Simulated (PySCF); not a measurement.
# H2O (SMILES O): PBE/aug-cc-pVTZ

Aim: the vertical electron affinity of H2O at PBE/aug-cc-pVTZ, from 2 runs. The job is set up through a Python script.

Program for the calculation: PySCF 2.14.0.

2 further runs of the same task are left out: 1 that didn't finish, 1 set aside as unsound or not needed. Runs told in other sessions of the task aren't counted.

**The experiment to reproduce.**

From NIST CCCBDB, for the gas: dipole moment 1.85 D.

The runs below are set against these values where they give the same quantity.

**1. The system as given**

H2O: 3 atoms, total charge 0, spin state singlet. SMILES: `O`. The coordinates come from a PBE0-D4/def2-TZVP relaxation.

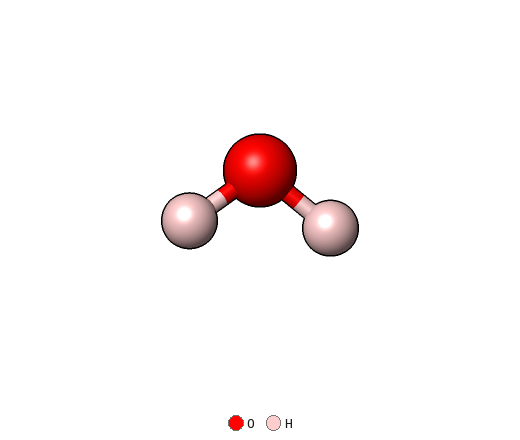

Viewed from a chosen angle; oxygen red, hydrogen pink.

**2. The energy at PBE/aug-cc-pVTZ**

job.py

```python
# O
from pyscf import gto, dft

mol = gto.M(
    atom='''
O   -0.302700   0.200200  -0.140600
H    0.466500   0.548400   0.315300
H   -0.163800  -0.748600  -0.174700
''',
    spin=0,
    verbose=3,
    basis='aug-cc-pvtz',
    max_memory=1860,
    charge=0,
)

mf = dft.RKS(mol, xc='pbe')
mf.grids.level = 5
mf.conv_tol = 1e-10
mf.kernel()
if not mf.converged:
    mf = mf.newton().run(mf.mo_coeff, mf.mo_occ)

energy = mf.e_tot
print(f'total energy: {energy:.8f} hartree')
```

The run is started by

```sh
$ OMP_NUM_THREADS=1 python job.py
```

Log:

```text
converged SCF energy = -76.3801503991926
total energy: -76.38015040 hartree
```

It took 3.9 s on 1 thread of Arm Neoverse V2, shared host; peak memory 0.42 GiB.

**3. The doublet anion**

calc.py

```python
from pyscf import gto, dft

mol = gto.M(
    atom='O -0.302700 0.200200 -0.140600; H 0.466500 0.548400 0.315300; H -0.163800 -0.748600 -0.174700',
    max_memory=1860,
    verbose=3,
    charge=-1,
    spin=1,
    basis='aug-cc-pvtz',
)

mf = dft.UKS(mol, xc='pbe')
mf.conv_tol = 1e-10
mf.grids.level = 5
mf.kernel()
if not mf.converged:
    mf = mf.newton().run(mf.mo_coeff, mf.mo_occ)

e_final = mf.e_tot
print(f'total energy: {e_final:.8f} hartree')
```

The run is started by

```sh
$ OMP_NUM_THREADS=1 python calc.py
```

Log:

```text
WARN: HOMO -0.0458420824549801 >= LUMO -0.0458420824549783

converged SCF energy = -76.3643800018659  <S^2> = 0.7500957  2S+1 = 2.0000957
total energy: -76.36438000 hartree
```

It took 8.7 s on 1 thread of Arm Neoverse V2, shared host; peak memory 0.43 GiB.

**4. What came out**

Level: PBE/aug-cc-pVTZ.

| quantity | value |
| --- | --- |
| singlet H2O: total energy | -76.38015 Eh |
| singlet H2O: dipole moment | 1.79 D |
| singlet H2O: HOMO energy | -7.24 eV |
| singlet H2O: LUMO energy | -0.93 eV |
| singlet H2O: HOMO–LUMO gap | 6.32 eV |
| doublet anion: total energy | -76.36438 Eh |
| doublet anion: HOMO energy (highest over α and β) | 1.85 eV |
| doublet anion: LUMO energy (lowest over α and β) | 2.42 eV |
| doublet anion: ⟨S²⟩ | 0.750 |
| vertical electron affinity (to the doublet anion) | -0.429 eV |

The anion lies 0.43 eV (9.9 kcal/mol) above the neutral: the electron isn't bound at this level, and such a value depends on the basis. At PBE/aug-cc-pVTZ: Experiment gives 1.85 D for the dipole moment (NIST CCCBDB), so the computed value is 0.06 D (3 %) too low. Mulliken charges (doublet anion) run from -0.93 on H2 to +0.87 on O1; in a basis this large or diffuse they mean little. The HOMO (doublet anion) lies at positive energy, 1.85 eV, from the functional's self-interaction, a short basis or an electron that isn't bound; only total energies against the neutral tell.
